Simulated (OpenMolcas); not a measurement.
**Multiconfigurational calculation, with input and output: Ni³⁺**

- system: Ni³⁺, among 2 point charges of −2.5 e at 2 Å, linear (D∞h), whose field is part of the energies.
- method: state-averaged CASSCF, active space 7 electrons in the shell 3d, basis ANO-RCC-VDZP, DKH2 scalar Hamiltonian, spin-orbit coupling by RASSI with atomic mean-field integrals (OpenMolcas)

### The input
```
&GATEWAY
Coord
1

Ni 0.0 0.0 0.0
Basis=ANO-RCC-VDZP
Group=XYZ
NoMove
AngMom=0.0 0.0 0.0
AMFI
XField
1 Angstrom 0
0.000000 0.000000 2.000000 -2.500000
&SEWARD
&RASSCF
FileOrb=start.orb
Symmetry=1
Spin=4
nActEl=7 0 0
Inactive=3 6
Ras2=5 0
CIRoot=10 10 1
SDav=10
CIMx=300
Iter=120 100
PrWF=0.3
OrbListing=Nothing
MaxOrb=0
>>> COPY $Project.JobIph JOB001
&RASSCF
FileOrb=start.orb
Symmetry=1
Spin=2
nActEl=7 0 0
Inactive=3 6
Ras2=5 0
CIRoot=40 40 1
SDav=40
CIMx=300
Iter=120 100
PrWF=0.3
OrbListing=Nothing
MaxOrb=0
>>> COPY $Project.JobIph JOB002
&RASSI
NrOfJobIphs=2 10 40
1 2 3 4 5 6 7 8 9 10
1 2 3 4 5 6 7 8 9 10 11 12 13 14 15 16 17 18 19 20 21 22 23 24 25 26 27
28 29 30 31 32 33 34 35 36 37 38 39 40
IphNames
JOB001
JOB002
EJob
SpinOrbit
DIPRint=1.0
SOCoupling=1000.0
Subsets=2
Property=9
'ANGMOM' 1 'ANGMOM' 2 'ANGMOM' 3 'MLTPL  1' 1 'MLTPL  1' 2 'MLTPL  1' 3
'AMFI' 1 'AMFI' 2 'AMFI' 3
SOProperty=3
'ANGMOM' 1 'ANGMOM' 2 'ANGMOM' 3
```

The file start.orb holds starting orbitals from an earlier step. A driver script formed the levels outside the program, from RASSI's spin-orbit matrix and the active-space energies, averaged over the components of each term or state.

Hardware: 1 CPU thread, shared host.

### The program's output (extracts)
```
--- SEWARD ---
Basis set label: NI.ANO-RCC...5S4P2D1F.

      Electronic valence basis set:
      ------------------
      Associated Effective Charge  28.000000 au
      Associated Actual Charge     28.000000 au
      Nuclear Model: Point charge

      Shell  nPrim  nBasis  Cartesian Spherical Contaminant
         s      21       5        X
         p      15       4        X
         d      10       2                 X
         f       6       1                 X
                  Relativistic Douglas-Kroll-Hess integrals:
                    - DKH order of Hamiltonian: 2
                    - DKH order of Properties : 0
                  Atomic mean-field integrals
--- RASSCF ---
Wave function specifications:
      -----------------------------

      Number of closed shell electrons          18
      Number of electrons in active shells       7
      Max number of holes in RAS1 space          0
      Max nr of electrons in RAS3 space          0
      Number of inactive orbitals                9
      Number of active orbitals                  5
      Number of secondary orbitals              20
      Spin quantum number                      1.5
      State symmetry                             1
Orbital specifications:
      -----------------------

      Symmetry species                           1   2
                                                ag  au
      Frozen orbitals                            0   0
      Inactive orbitals                          3   6
      Active orbitals                            5   0
      RAS1 orbitals                              0   0
      RAS2 orbitals                              5   0
      RAS3 orbitals                              0   0
      Secondary orbitals                         7  13
      Deleted orbitals                           0   0
      Number of basis functions                 15  19
      Number of CSFs                            10
      Number of root(s) required                10
      Iter CI   SX   CI       RASSCF       Energy    max ROT     max BLB   max BLB  Level Ln srch  Step   QN
          iter iter root      energy       change     param      element    value   shift minimum  type update
 Nr of preliminary CI iterations:   1
      Total energies have been shifted. Add                -1000.00 au
        1   1    7    0  -520.49464997    0.00E+00  -1.71E-01*   6  13 1  7.15E-01*  0.00   0.00    SX    NO
        2   1    7    0  -520.81545091   -3.21E-01*  8.46E-02    5  11 2  4.32E-01*  0.00   0.00    SX    NO
        3   1    7    0  -520.85581257   -4.04E-02* -6.59E-02    6  12 2 -2.40E-01*  0.00   0.00    SX    NO
        4   1    7    0  -520.87780965   -2.20E-02*  5.00E-02    5  11 2  1.89E-01*  0.00   0.00    SX    NO
        5   1    6    0  -520.88647235   -8.66E-03*  2.02E-02    6  12 2 -1.46E-01*  0.00   0.56    LS   YES
        6   1    6    0  -520.90269167   -1.62E-02* -2.63E-03    7  14 1  1.17E-02*  0.00   1.10    QN   YES
        7   1    5    0  -520.90284254   -1.51E-04* -1.78E-04    5  11 2  1.03E-03*  0.00   0.97    QN   YES
        8   1    4    0  -520.90284292   -3.72E-07*  2.66E-05    5  11 2  1.11E-04*  0.00   1.07    QN   YES
        9   1    4    0  -520.90284292   -5.60E-09  -3.43E-06    6  13 1  6.19E-06   0.00   1.00    QN   YES
      Convergence after  9 iterations
       10   1    4    0  -520.90284292   -3.68E-11  -3.43E-06    4  10 2 -4.70E-07   0.00   1.00    QN   YES
      Natural orbitals and occupation numbers for root  1
      sym 1:   1.500000   1.500000   1.000000   1.500000   1.500000
      Natural orbitals and occupation numbers for root  2
      sym 1:   1.500000   1.500000   1.000000   1.500000   1.500000
      Natural orbitals and occupation numbers for root  3
      sym 1:   1.650593   1.349407   1.000000   1.650593   1.349407
::    RASSCF root number  1 Total energy:  -1520.94682065
::    RASSCF root number  2 Total energy:  -1520.94682065
::    RASSCF root number  3 Total energy:  -1520.93939693
::    RASSCF root number  4 Total energy:  -1520.93078777
::    RASSCF root number  5 Total energy:  -1520.93078777
::    RASSCF root number  6 Total energy:  -1520.92906919
::    RASSCF root number  7 Total energy:  -1520.92906919
::    RASSCF root number  8 Total energy:  -1520.85914200
::    RASSCF root number  9 Total energy:  -1520.80826754
::    RASSCF root number 10 Total energy:  -1520.80826754
--- RASSCF ---
Wave function specifications:
      -----------------------------

      Number of closed shell electrons          18
      Number of electrons in active shells       7
      Max number of holes in RAS1 space          0
      Max nr of electrons in RAS3 space          0
      Number of inactive orbitals                9
      Number of active orbitals                  5
      Number of secondary orbitals              20
      Spin quantum number                      0.5
      State symmetry                             1
Orbital specifications:
      -----------------------

      Symmetry species                           1   2
                                                ag  au
      Frozen orbitals                            0   0
      Inactive orbitals                          3   6
      Active orbitals                            5   0
      RAS1 orbitals                              0   0
      RAS2 orbitals                              5   0
      RAS3 orbitals                              0   0
      Secondary orbitals                         7  13
      Deleted orbitals                           0   0
      Number of basis functions                 15  19
      Number of CSFs                            40
      Number of root(s) required                40
      Iter CI   SX   CI       RASSCF       Energy    max ROT     max BLB   max BLB  Level Ln srch  Step   QN
          iter iter root      energy       change     param      element    value   shift minimum  type update
 Nr of preliminary CI iterations:   1
      Total energies have been shifted. Add                -1000.00 au
        1   1    6    0  -520.76372606    0.00E+00   6.21E-03    5  12 1 -1.83E-02*  0.00   0.00    SX    NO
        2   1    6    0  -520.76395959   -2.34E-04*  3.60E-03    6  12 2 -1.71E-02*  0.00   0.00    SX    NO
        3   1    6    0  -520.76401760   -5.80E-05*  3.15E-03    6  12 2  1.16E-02*  0.00   0.00    SX    NO
        4   1    6    0  -520.76405332   -3.57E-05*  2.55E-03    6  12 2 -9.84E-03*  0.00   0.00    SX    NO
        5   1    6    0  -520.76407763   -2.43E-05*  1.14E-03    6  12 2  7.99E-03*  0.00   0.55    LS   YES
        6   1    4    0  -520.76412645   -4.88E-05* -9.01E-06    5  12 1 -3.95E-05   0.00   1.01    QN   YES
        7   1    3    0  -520.76412645   -2.06E-09   1.69E-06    6  12 2 -4.48E-06   0.00   1.04    QN   YES
      Convergence after  7 iterations
        8   1    3    0  -520.76412645   -1.59E-11   1.69E-06    6  12 2 -7.93E-07   0.00   1.04    QN   YES
      Natural orbitals and occupation numbers for root  1
      sym 1:   1.772243   1.751876   0.527171   1.196834   1.751876
      Natural orbitals and occupation numbers for root  2
      sym 1:   1.196834   1.751876   0.527171   1.772243   1.751876
      Natural orbitals and occupation numbers for root  3
      sym 1:   1.605515   1.297544   0.949131   1.605360   1.542449
::    RASSCF root number  1 Total energy:  -1520.84774993
::    RASSCF root number  2 Total energy:  -1520.84774993
::    RASSCF root number  3 Total energy:  -1520.84752310
::    RASSCF root number  4 Total energy:  -1520.84752310
::    RASSCF root number  5 Total energy:  -1520.84549334
::    RASSCF root number  6 Total energy:  -1520.83993719
::    RASSCF root number  7 Total energy:  -1520.83993719
::    RASSCF root number  8 Total energy:  -1520.83892631
::    RASSCF root number  9 Total energy:  -1520.83448497
::    RASSCF root number 10 Total energy:  -1520.83448497
::    RASSCF root number 11 Total energy:  -1520.82696536
::    RASSCF root number 12 Total energy:  -1520.82696536
::    RASSCF root number 13 Total energy:  -1520.82650031
::    RASSCF root number 14 Total energy:  -1520.82650031
::    RASSCF root number 15 Total energy:  -1520.82352944
::    RASSCF root number 16 Total energy:  -1520.82352944
::    RASSCF root number 17 Total energy:  -1520.80670443
::    RASSCF root number 18 Total energy:  -1520.80670443
::    RASSCF root number 19 Total energy:  -1520.80556410
::    RASSCF root number 20 Total energy:  -1520.80556410
::    RASSCF root number 21 Total energy:  -1520.79478691
::    RASSCF root number 22 Total energy:  -1520.78493180
::    RASSCF root number 23 Total energy:  -1520.78493180
::    RASSCF root number 24 Total energy:  -1520.77982262
::    RASSCF root number 25 Total energy:  -1520.77982262
::    RASSCF root number 26 Total energy:  -1520.77964081
::    RASSCF root number 27 Total energy:  -1520.76096890
::    RASSCF root number 28 Total energy:  -1520.76096890
::    RASSCF root number 29 Total energy:  -1520.70796044
::    RASSCF root number 30 Total energy:  -1520.70285196
--- RASSI ---
SPIN-FREE ENERGIES:
  (Shifted by EMIN (a.u.) =      -1520.9468206460)

 SF State       Relative EMIN(au)   Rel lowest level(eV)    D:o, cm**(-1)      L_eff

     1             0.0000000000        0.0000000000              0.0000         3.0
     2             0.0000000000        0.0000000000              0.0000         3.0
     3             0.0074237204        0.2020097228           1629.3183         2.7
     4             0.0160328752        0.4362767595           3518.8094         2.9
     5             0.0160328752        0.4362767595           3518.8094         2.9
     6             0.0177514530        0.4830416450           3895.9936         3.0
     7             0.0177514530        0.4830416450           3895.9936         3.0
     8             0.0876786457        2.3858574936          19243.2384         1.6
    11             0.0990707156        2.6958515079          21743.5088         3.9
    12             0.0990707156        2.6958515079          21743.5088         3.9
    13             0.0992975464        2.7020238870          21793.2924         4.1
    14             0.0992975464        2.7020238870          21793.2924         4.1
    15             0.1013273076        2.7572565041          22238.7735         4.0
    16             0.1068834516        2.9084468851          23458.2061         4.1
    17             0.1068834516        2.9084468851          23458.2061         4.1
    18             0.1078943319        2.9359543394          23680.0687         4.8
    19             0.1123356808        3.0568095983          24654.8321         4.6
    20             0.1123356808        3.0568095983          24654.8321         4.6
    21             0.1198552904        3.2614285995          26305.1957         4.4
    22             0.1198552904        3.2614285995          26305.1957         4.4
    23             0.1203203405        3.2740832598          26407.2624         4.1
    24             0.1203203405        3.2740832598          26407.2624         4.1
    25             0.1232912068        3.3549246492          27059.2922         1.7
    26             0.1232912068        3.3549246492          27059.2922         1.7
     9             0.1385531097        3.7702221831          30408.8927         1.2
    10             0.1385531097        3.7702221831          30408.8927         1.2
    27             0.1401162141        3.8127564202          30751.9544         4.9
    28             0.1401162141        3.8127564202          30751.9544         4.9
    29             0.1412565459        3.8437864316          31002.2283         2.9
    30             0.1412565459        3.8437864316          31002.2283         2.9
    31             0.1520337325        4.1370486179          33367.5474         1.2
    32             0.1618888462        4.4052199228          35530.4948         4.9
    33             0.1618888462        4.4052199228          35530.4948         4.9
    34             0.1669980220        4.5442476790          36651.8293         2.2
    35             0.1669980220        4.5442476790          36651.8293         2.2
    36             0.1671798313        4.5491949611          36691.7318         2.0
    37             0.1858517441        5.0572835942          40789.7430         5.0
    38             0.1858517441        5.0572835942          40789.7430         5.0
    39             0.2388602090        6.4997174053          52423.7563         3.1
    40             0.2439686862        6.6387261511          53544.9375         2.9
Eigenvalues of complex Hamiltonian:
   -----------------------------------
  (Shifted by EMIN (a.u.) =      -1520.9468206460)

 SO State       Relative EMIN(au)   Rel lowest level(eV)    D:o, cm**(-1)     J-value

     1            -0.0055037981        0.0000000000              0.0000         1.7
     2            -0.0055037981        0.0000000000              0.0000         1.7
     3            -0.0023256995        0.0864804672            697.5120         2.4
     4            -0.0023256995        0.0864804672            697.5120         2.4
     5             0.0009606148        0.1759056340           1418.7746         2.5
     6             0.0009606148        0.1759056340           1418.7746         2.5
     7             0.0043734708        0.2687741780           2167.8099         2.2
     8             0.0043734708        0.2687741780           2167.8099         2.2
     9             0.0050081827        0.2860455681           2307.1131         4.0
    10             0.0050081827        0.2860455681           2307.1131         4.0
    11             0.0059272569        0.3110548504           2508.8266         3.4
    12             0.0059272569        0.3110548504           2508.8266         3.4
    13             0.0120821068        0.4785368482           3859.6600         3.5
    14             0.0120821068        0.4785368482           3859.6600         3.5
    15             0.0141322241        0.5343233822           4309.6087         3.3
    16             0.0141322241        0.5343233822           4309.6087         3.3
    17             0.0144843860        0.5439061963           4386.8993         2.4
    18             0.0144843860        0.5439061963           4386.8993         2.4
    19             0.0155902528        0.5739983658           4629.6090         3.4
    20             0.0155902528        0.5739983658           4629.6090         3.4
    21             0.0185647599        0.6549388255           5282.4379         2.5
    22             0.0185647599        0.6549388255           5282.4379         2.5
    23             0.0189855929        0.6663902761           5374.8001         1.9
    24             0.0189855929        0.6663902761           5374.8001         1.9
    25             0.0214194075        0.7326177451           5908.9606         1.8
    26             0.0214194075        0.7326177451           5908.9606         1.8
    27             0.0226860150        0.7670838919           6186.9488         1.9
    28             0.0226860150        0.7670838919           6186.9488         1.9
    29             0.0869514649        2.5158358717          20291.5848         1.9
    30             0.0869514649        2.5158358717          20291.5848         1.9
    31             0.0871491537        2.5212152558          20334.9724         2.3
    32             0.0871491537        2.5212152558          20334.9724         2.3
    33             0.0954168488        2.7461907027          22149.5218         4.2
    34             0.0954168488        2.7461907027          22149.5218         4.2
    35             0.0960866166        2.7644160112          22296.5188         3.6
    36             0.0960866166        2.7644160112          22296.5188         3.6
    37             0.0980865331        2.8188365123          22735.4497         4.5
    38             0.0980865331        2.8188365123          22735.4497         4.5
    39             0.1016947716        2.9170216848          23527.3666         3.9
    40             0.1016947716        2.9170216848          23527.3666         3.9
    41             0.1025561210        2.9404601948          23716.4109         3.2
Weights of the five most important spin-orbit-free states for each spin-orbit state.

 SO State  Total energy (au)           Spin-free states, spin, and weights
 -------------------------------------------------------------------------------------------------------
    1        -0.005504       2 1.5  0.4990    1 1.5  0.4990   23 0.5  0.0010   24 0.5  0.0010   33 0.5  0.0000
    2        -0.005504       2 1.5  0.4990    1 1.5  0.4990   23 0.5  0.0010   24 0.5  0.0010   33 0.5  0.0000
    3        -0.002326       2 1.5  0.4865    1 1.5  0.4865    7 1.5  0.0127    6 1.5  0.0127   16 0.5  0.0004
    4        -0.002326       1 1.5  0.4865    2 1.5  0.4865    7 1.5  0.0127    6 1.5  0.0127   17 0.5  0.0004
    5         0.000961       1 1.5  0.4777    2 1.5  0.4777    7 1.5  0.0199    6 1.5  0.0199    4 1.5  0.0016
    6         0.000961       2 1.5  0.4777    1 1.5  0.4777    7 1.5  0.0199    6 1.5  0.0199    4 1.5  0.0016
    7         0.004373       1 1.5  0.4594    2 1.5  0.4594    3 1.5  0.0240    6 1.5  0.0197    7 1.5  0.0197
    8         0.004373       1 1.5  0.4594    2 1.5  0.4594    3 1.5  0.0240    6 1.5  0.0197    7 1.5  0.0197
    9         0.005008       3 1.5  0.8308    4 1.5  0.0806    5 1.5  0.0806    6 1.5  0.0025    7 1.5  0.0025
   10         0.005008       3 1.5  0.8308    4 1.5  0.0806    5 1.5  0.0806    7 1.5  0.0025    6 1.5  0.0025
   11         0.005927       3 1.5  0.8340    5 1.5  0.0583    4 1.5  0.0583    2 1.5  0.0211    1 1.5  0.0211
   12         0.005927       3 1.5  0.8340    5 1.5  0.0583    4 1.5  0.0583    2 1.5  0.0211    1 1.5  0.0211
```

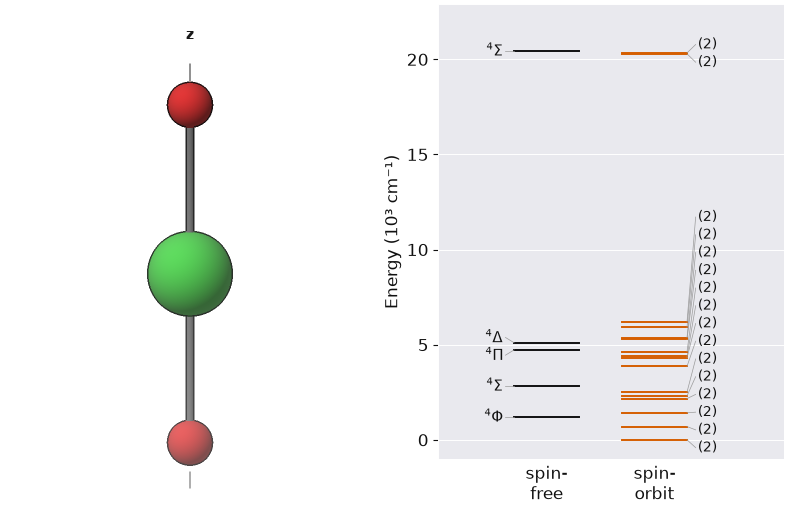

Figure 1. Ni³⁺ (3d⁷) among 2 point charges of −2.5 e at 2 Å, arranged as: linear (D∞h), with its levels. Labels give the representation in O, Td, D4 or D3 as the site allows (double group for half-integer spin) where it could be assigned and, in brackets, the degeneracy; spin-free states, where drawn, share the zero of the spin-orbit levels. The ground level is a Kramers doublet, 100 % from states of spin multiplicity 4. Its principal g values are 0.00, 0.00 and 12.00, easy-axis. The next level lies at 698 cm⁻¹. The lowest spin-free state is ⁴Φ, from the free-ion F term; of the same spin there follow at 1,630 cm⁻¹ (⁴Σ), 3,520 cm⁻¹ (⁴Π) and 3,900 cm⁻¹ (⁴Δ) above it.

### Summary

```tsv
quantity	value
outcome	converged
energy of the lowest spin-free term	−1520.94682 hartree
energy of the lowest spin-orbit level	−1520.95232 hartree
largest spread among components of a term	0.0 cm⁻¹
wall time	10 s
```

### Notes

Without dynamic correlation the splittings between terms come out too large, often by 20 to 50 %. Caveats: point charges lack covalency, field too small at true ligand charges; small active space favours high spin, ground spin may be wrong.
